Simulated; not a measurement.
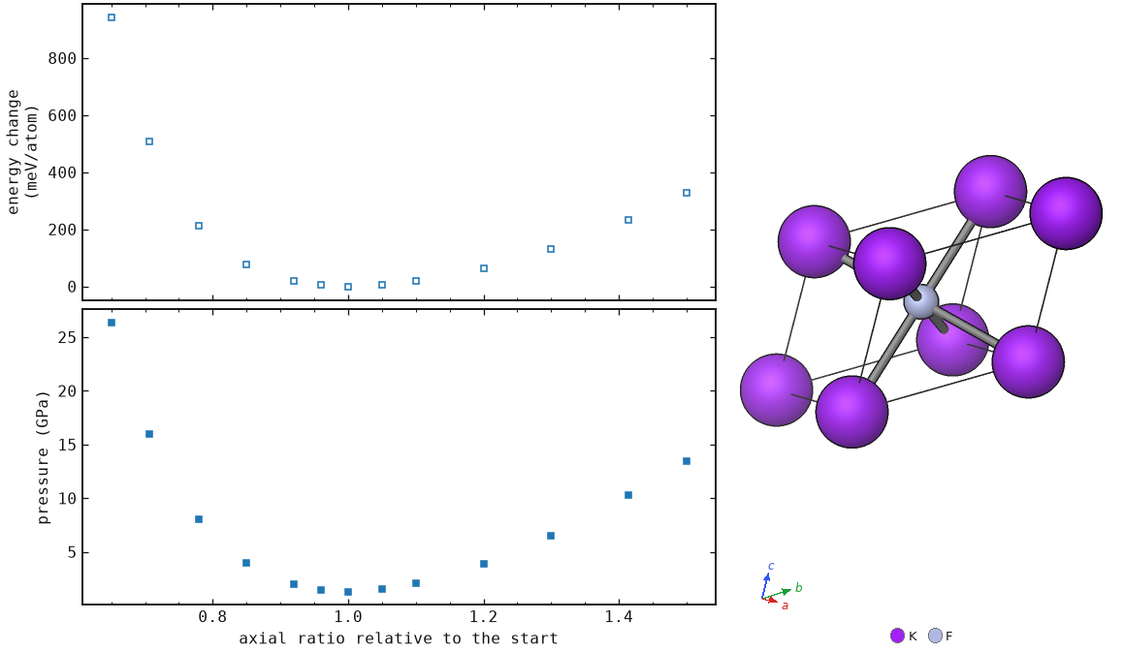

The plot gives the computed energy change and pressure against relative axial ratio for KF, space group Fm-3m (No. 225). The cell is drawn beside the plot.

The given structure:
```yaml
crystal:
  lattice:
    - [0.00000, 2.67350, 2.67350]
    - [2.67350, 0.00000, 2.67350]
    - [2.67350, 2.67350, 0.00000]
  atoms:
    - { symbol: K, position: [0.00000, 0.00000, 0.00000] }
    - { symbol: F, position: [0.50000, 0.50000, 0.50000] }
```

Method: deformation of a crystal at fixed volume, lengths along the axis scaled against those across it, fractional coordinates fixed, by plane-wave density functional theory with PAW datasets, free energies less that of the undisturbed cell, pressure positive in compression; scalar-relativistic. Level: PBE, no spin polarisation.

- wave cutoff: 420 eV
- k mesh: 8×8×8
- occupations: Gaussian
- smearing width: 0.05 eV
- k shift: (0, 0, 0) (mesh steps)
- start: as given
- path: tetragonal
- axis direction: (0, 0, 1) (Cartesian unit vector)

Where is the energy change lowest, and are there other minima?

The lowest computed point is at relative axial ratio 1.000 (0 meV/atom), in a single well.

Read off the course of the pressure.

It goes from 26.4 GPa at relative axial ratio 0.650 to 13.5 GPa at 1.500, not monotonically, with a low of 1.3 GPa at 1.000.

Note: reference crystal is not relaxed.

Run times: 13 of the runs behind this (PBE single point; inputs of 2 atoms) took 1.2 to 1.8 s of wall time each (median 1.3 s), on one thread of Arm Neoverse V1 or Arm Neoverse V2. Launch command: `dft run input.yaml --threads 1 --pin off --max-ram 2560MiB --backend cpu --events-out ev --progress --plain --runs-dir out`. The hosts were shared, and the program was a development build.
